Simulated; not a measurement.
**C2H11N3Si: one molecule under many settings**

Aim: run C2H11N3Si under a spread of inputs, and see what each costs and gives.

The runs use an electronic-structure code, Gaussian basis; the settings change from run to run.

## Step 1: The geometry

The geometry comes from an earlier relaxation with PBE0-D4 in a triple-zeta def2 set; it is a stationary point, not always the lowest conformer.

SMILES `CC[Si](N)(N)N`, 17 atoms, charge 0, spin multiplicity 1.

Atoms are counted from 1 here; the program's logs count them from 0.

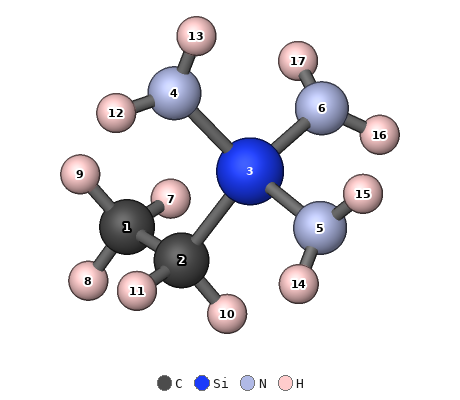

The structure; carbon dark grey, silicon blue, nitrogen light blue, hydrogen pink; atoms are numbered from 1 in the order of the file.

## Step 2: BHLYP/6-31G

File in.yaml:

```yaml
crystal:
  periodic: [false, false, false]
  atoms:
    - {symbol: C, position_ang: [1.225397, -1.780791, 0.045987]}
    - {symbol: C, position_ang: [0.659053, -0.694744, -0.864264]}
    - {symbol: Si, position_ang: [-0.416624, 0.560817, 0.020767]}
    - {symbol: N, position_ang: [0.608005, 1.316634, 1.181186]}
    - {symbol: N, position_ang: [-1.177914, 1.466562, -1.230382]}
    - {symbol: N, position_ang: [-1.727994, 0.000941, 0.973507]}
    - {symbol: H, position_ang: [0.422681, -2.343426, 0.530637]}
    - {symbol: H, position_ang: [1.840752, -2.497178, -0.505112]}
    - {symbol: H, position_ang: [1.841259, -1.353327, 0.840813]}
    - {symbol: H, position_ang: [0.059395, -1.144902, -1.663071]}
    - {symbol: H, position_ang: [1.476891, -0.165441, -1.370805]}
    - {symbol: H, position_ang: [1.557671, 1.552518, 0.944091]}
    - {symbol: H, position_ang: [0.223995, 1.981915, 1.832890]}
    - {symbol: H, position_ang: [-0.686204, 1.649857, -2.089642]}
    - {symbol: H, position_ang: [-1.796964, 2.227621, -1.001017]}
    - {symbol: H, position_ang: [-2.565545, -0.338460, 0.531807]}
    - {symbol: H, position_ang: [-1.562855, -0.438997, 1.862906]}
basis:
  gaussian: {orbitals: 6-31G}
hamiltonian: {xc: {name: BHLYP}}
output: {forces: true}
```

Run with:

```
$ dft run in.yaml --threads 4 --pin off --events-out ev --progress --plain --max-ram 11315MiB
```

The program printed, shortened:

```text
Functional definition: BHLYP
  name "BHLYP"
  cite "Becke, J. Chem. Phys. 98, 1372 (1993) doi:10.1063/1.464304"
  cite "Becke, Phys. Rev. A 38, 3098 (1988) doi:10.1103/PhysRevA.38.3098"
  cite "Lee, Yang & Parr, Phys. Rev. B 37, 785 (1988) doi:10.1103/PhysRevB.37.785"
[...]
1142 factors; integrals over basis functions are off by at most 2.2e-4 eV
[...]
mean field -14595.82552194 eV, -536.3866945254 hartree, gradient 2.8e-5 eV, S^2 0.000000; 0 other end points of the search recorded, 0 dependent functions left out
[...]
reference -14595.82569448 eV, -536.3867008661 hartree; 29, 29 occupied and 51, 51 virtual orbitals, 1142 factors
Total energy: -14595.82569448 eV, -536.3867008661 hartree
Atom 0 at     1.225397    -1.780791     0.045987 Å, force     0.139274    -0.225745     0.229149 eV/Å
Atom 1 at     0.659053    -0.694744    -0.864264 Å, force     0.258685    -0.209753    -0.563832 eV/Å
Atom 2 at    -0.416624     0.560817     0.020767 Å, force     0.231034    -0.728611    -0.188821 eV/Å
Atom 3 at     0.608005     1.316634     1.181186 Å, force     0.761915     1.303985     0.426300 eV/Å
Atom 4 at    -1.177914     1.466562    -1.230382 Å, force    -0.035093     1.353513    -0.803149 eV/Å
Atom 5 at    -1.727994     0.000941     0.973507 Å, force    -0.897414    -1.103252     0.591010 eV/Å
Atom 6 at     0.422681    -2.343426     0.530637 Å, force     0.122475     0.086698    -0.092130 eV/Å
Atom 7 at     1.840752    -2.497178    -0.505112 Å, force    -0.113073     0.130905     0.073569 eV/Å
Atom 8 at     1.841259    -1.353327     0.840813 Å, force    -0.106963    -0.057394    -0.144178 eV/Å
Atom 9 at     0.059395    -1.144902    -1.663071 Å, force     0.119485     0.072083     0.146339 eV/Å
Atom 10 at     1.476891    -0.165441    -1.370805 Å, force    -0.122028    -0.102421     0.090353 eV/Å
Atom 11 at     1.557671     1.552518     0.944091 Å, force    -0.075388    -0.258333     0.177951 eV/Å
Atom 12 at     0.223995     1.981915     1.832890 Å, force     0.048585    -0.324048     0.072531 eV/Å
Atom 13 at    -0.686204     1.649857    -2.089642 Å, force    -0.228548    -0.219178     0.020803 eV/Å
Atom 14 at    -1.796964     2.227621    -1.001017 Å, force    -0.111915    -0.323003    -0.076457 eV/Å
Atom 15 at    -2.565545    -0.338460     0.531807 Å, force     0.070024     0.296612     0.108999 eV/Å
Atom 16 at    -1.562855    -0.438997     1.862906 Å, force    -0.061054     0.307945    -0.068438 eV/Å
Dipole moment:     0.100088     0.207343    -0.069835 e Å
```

Run time: 1.8 s. Hardware: 4 threads of AMD EPYC 7R43, shared host.

Largest force 1.574 eV/Å, dipole 1.16 D.

## Step 3: RPBE/cc-pVTZ-DK

Set apart from the defaults: D4 dispersion, the search for lower states set to off.

in.yaml: that of step 2 with these lines changed.

```diff
@@ -21,4 +21,5 @@
 basis:
-  gaussian: {orbitals: 6-31G}
-hamiltonian: {xc: {name: BHLYP}}
+  gaussian: {orbitals: cc-pVTZ-DK}
+hamiltonian: {xc: {name: RPBE}, dispersion: d4}
+scf: {lower_state_search: off}
 output: {forces: true}
```

Launched as before.

The program printed, shortened:

```text
Functional definition: RPBE
  name "RPBE"
  cite "Hammer, Hansen & Nørskov, Phys. Rev. B 59, 7413 (1999) doi:10.1103/PhysRevB.59.7413"
  cite "Perdew, Burke & Ernzerhof, Phys. Rev. Lett. 77, 3865 (1996) doi:10.1103/PhysRevLett.77.3865"
[...]
1793 factors; their error is unknown
[...]
mean field -14626.00638802 eV, -537.4958208966 hartree, gradient 7.2e-6 eV, S^2 0.000000; 0 other end points of the search recorded, 0 dependent functions left out
[...]
reference -14626.00643702 eV, -537.4958226973 hartree; 29, 29 occupied and 309, 309 virtual orbitals, 1793 factors
Total energy: -14627.37222075 eV, -537.5460143235 hartree
Relativity: scalar
Atom 0 at     1.225397    -1.780791     0.045987 Å, force     0.067656    -0.110104     0.087086 eV/Å
Atom 1 at     0.659053    -0.694744    -0.864264 Å, force     0.037602     0.021396    -0.161386 eV/Å
[...]
Atom 9 at     0.059395    -1.144902    -1.663071 Å, force    -0.114336    -0.086123    -0.159259 eV/Å
Atom 10 at     1.476891    -0.165441    -1.370805 Å, force     0.161344     0.101500    -0.103585 eV/Å
Atom 11 at     1.557671     1.552518     0.944091 Å, force     0.305819     0.097141    -0.076092 eV/Å
Atom 12 at     0.223995     1.981915     1.832890 Å, force    -0.108143     0.240446     0.201720 eV/Å
Atom 13 at    -0.686204     1.649857    -2.089642 Å, force     0.160873     0.084954    -0.278891 eV/Å
Atom 14 at    -1.796964     2.227621    -1.001017 Å, force    -0.184838     0.271105     0.062000 eV/Å
Atom 15 at    -2.565545    -0.338460     0.531807 Å, force    -0.262631    -0.133360    -0.125882 eV/Å
Atom 16 at    -1.562855    -0.438997     1.862906 Å, force     0.038135    -0.160716     0.274930 eV/Å
Dipole moment:     0.007575     0.183229    -0.017281 e Å
Checks for a lower state left out: stability, starts, cluster_reference, orbital_swaps, neighbouring_geometries, increment
```

Wall time 4 s (4 threads of AMD EPYC 7R43, shared host).

Largest force 0.392 eV/Å, dipole 0.88 D.

## Step 4: B3LYP5/def2-TZVP

in.yaml: that of step 3 with these lines changed.

```diff
@@ -21,5 +21,4 @@
 basis:
-  gaussian: {orbitals: cc-pVTZ-DK}
-hamiltonian: {xc: {name: RPBE}, dispersion: d4}
-scf: {lower_state_search: off}
+  gaussian: {orbitals: def2-TZVP}
+hamiltonian: {xc: {name: B3LYP5}}
 output: {forces: true}
```

Launched as before.

The program printed, shortened:

```text
Functional definition: B3LYP5
  name "B3LYP5"
  cite "Stephens, Devlin, Chabalowski & Frisch, J. Phys. Chem. 98, 11623 (1994) doi:10.1021/j100096a001"
  cite "Becke, Phys. Rev. A 38, 3098 (1988) doi:10.1103/PhysRevA.38.3098"
  cite "Lee, Yang & Parr, Phys. Rev. B 37, 785 (1988) doi:10.1103/PhysRevB.37.785"
  cite "Vosko, Wilk & Nusair, Can. J. Phys. 58, 1200 (1980) doi:10.1139/p80-159"
[...]
1570 factors; their error is unknown
[...]
mean field -14602.28594811 eV, -536.6241108081 hartree, gradient 8.1e-6 eV, S^2 0.000000; 0 other end points of the search recorded, 0 dependent functions left out
[...]
reference -14602.28626143 eV, -536.6241223225 hartree; 29, 29 occupied and 229, 229 virtual orbitals, 1570 factors
Total energy: -14602.28626143 eV, -536.6241223225 hartree
Atom 0 at     1.225397    -1.780791     0.045987 Å, force     0.107296    -0.186576     0.114279 eV/Å
[...]
Atom 7 at     1.840752    -2.497178    -0.505112 Å, force     0.000746    -0.005224     0.012769 eV/Å
Atom 8 at     1.841259    -1.353327     0.840813 Å, force     0.003385    -0.027195    -0.014290 eV/Å
Atom 9 at     0.059395    -1.144902    -1.663071 Å, force     0.025172    -0.008897     0.003314 eV/Å
Atom 10 at     1.476891    -0.165441    -1.370805 Å, force     0.000288    -0.019177    -0.004121 eV/Å
Atom 11 at     1.557671     1.552518     0.944091 Å, force     0.071122     0.025594     0.009028 eV/Å
Atom 12 at     0.223995     1.981915     1.832890 Å, force    -0.005089     0.050089     0.058893 eV/Å
Atom 13 at    -0.686204     1.649857    -2.089642 Å, force     0.010243     0.025194    -0.071405 eV/Å
Atom 14 at    -1.796964     2.227621    -1.001017 Å, force    -0.051836     0.055091    -0.008870 eV/Å
Atom 15 at    -2.565545    -0.338460     0.531807 Å, force    -0.070101    -0.022255    -0.003122 eV/Å
Atom 16 at    -1.562855    -0.438997     1.862906 Å, force    -0.019772    -0.026439     0.063635 eV/Å
Dipole moment:     0.028921     0.186415    -0.028545 e Å
```

It took 6 s on 4 threads of AMD EPYC 7R43, shared host.

Largest force 0.244 eV/Å, dipole 0.92 D.

## Step 5: revPBE0/def2-TZVPP

This run has D4 dispersion.

in.yaml: that of step 4 with these lines changed.

```diff
@@ -21,4 +21,4 @@
 basis:
-  gaussian: {orbitals: def2-TZVP}
-hamiltonian: {xc: {name: B3LYP5}}
+  gaussian: {orbitals: def2-TZVPP}
+hamiltonian: {xc: {name: revPBE0}, dispersion: d4}
 output: {forces: true}
```

Same command.

The program printed, shortened:

```text
Functional definition: revPBE0
  name "revPBE0"
  cite "Zhang & Yang, Phys. Rev. Lett. 80, 890 (1998) doi:10.1103/PhysRevLett.80.890"
  cite "Adamo & Barone, J. Chem. Phys. 110, 6158 (1999) doi:10.1063/1.478522"
  cite "Perdew, Burke & Ernzerhof, Phys. Rev. Lett. 77, 3865 (1996) doi:10.1103/PhysRevLett.77.3865"
[...]
1765 factors; their error is unknown
[...]
mean field -14602.92149752 eV, -536.6474668181 hartree, gradient 1.9e-5 eV, S^2 0.000000; 0 other end points of the search recorded, 0 dependent functions left out
[...]
reference -14602.92154385 eV, -536.6474685206 hartree; 29, 29 occupied and 322, 322 virtual orbitals, 1765 factors
Total energy: -14603.80992307 eV, -536.6801158550 hartree
Atom 0 at     1.225397    -1.780791     0.045987 Å, force     0.040544    -0.080770     0.077169 eV/Å
[...]
Atom 7 at     1.840752    -2.497178    -0.505112 Å, force    -0.000494     0.000261     0.003844 eV/Å
Atom 8 at     1.841259    -1.353327     0.840813 Å, force    -0.007301    -0.005150    -0.010522 eV/Å
Atom 9 at     0.059395    -1.144902    -1.663071 Å, force     0.010664     0.003749     0.009068 eV/Å
Atom 10 at     1.476891    -0.165441    -1.370805 Å, force    -0.011399    -0.006717     0.004208 eV/Å
Atom 11 at     1.557671     1.552518     0.944091 Å, force    -0.044369     0.004682     0.019224 eV/Å
Atom 12 at     0.223995     1.981915     1.832890 Å, force     0.033031    -0.016442    -0.032276 eV/Å
Atom 13 at    -0.686204     1.649857    -2.089642 Å, force    -0.028295     0.011803     0.036638 eV/Å
Atom 14 at    -1.796964     2.227621    -1.001017 Å, force     0.033677    -0.022745    -0.024801 eV/Å
Atom 15 at    -2.565545    -0.338460     0.531807 Å, force     0.038588     0.000105     0.035434 eV/Å
Atom 16 at    -1.562855    -0.438997     1.862906 Å, force    -0.022555     0.008076    -0.047670 eV/Å
Dipole moment:     0.026832     0.179024    -0.026698 e Å
```

It took 10 s on 4 threads of AMD EPYC 7R43, shared host; peak memory 1.4 GiB.

Largest force 0.119 eV/Å, dipole 0.88 D.

## Step 6: PBEsol/pcseg-2

Options: relativity set to none, high accuracy, the search for lower states set to full.

in.yaml: that of step 5 with these lines changed.

```diff
@@ -21,4 +21,5 @@
 basis:
-  gaussian: {orbitals: def2-TZVPP}
-hamiltonian: {xc: {name: revPBE0}, dispersion: d4}
-output: {forces: true}
+  gaussian: {orbitals: pcseg-2}
+hamiltonian: {xc: {name: PBEsol}, pseudopotentials: {relativity: none}}
+accuracy: high
+scf: {lower_state_search: full}
```

Launched as before.

The program printed:

```text
Functional definition: PBEsol
  name "PBEsol"
  cite "Perdew et al., Phys. Rev. Lett. 100, 136406 (2008) doi:10.1103/PhysRevLett.100.136406"
  cite "Perdew, Burke & Ernzerhof, Phys. Rev. Lett. 77, 3865 (1996) doi:10.1103/PhysRevLett.77.3865"
  parent pbesol
  exchange = pbesol_x
  correlation = pbesol_c
6390 factors; integrals over basis functions are off by at most 8.5e-8 eV
mean field evaluation 1: about -14518.1371 eV, gradient 1.3e2 eV
mean field evaluation 2: about -14518.1274 eV, gradient 1.3e2 eV
mean field evaluation 4: about -14551.3007 eV, gradient 2.8e1 eV
mean field evaluation 8: about -14553.3874 eV, gradient 5.3e-1 eV
mean field evaluation 16: about -14553.3796 eV, gradient 1.6e-3 eV
mean field evaluation 32: about -14493.4517 eV, gradient 1.1e2 eV
mean field -14553.37959244 eV, -534.8268353870 hartree, gradient 4.9e-8 eV, S^2 0.000000; 1 other end points of the search recorded, 0 dependent functions left out
reference -14553.37959831 eV, -534.8268356030 hartree; 29, 29 occupied and 309, 309 virtual orbitals, 6390 factors
Total energy: -14553.37959831 eV, -534.8268356030 hartree
```

It took 37 s on 4 threads of AMD EPYC 7R43, shared host; peak memory 3.8 GiB.

(Part 1 of 2 ends here.)
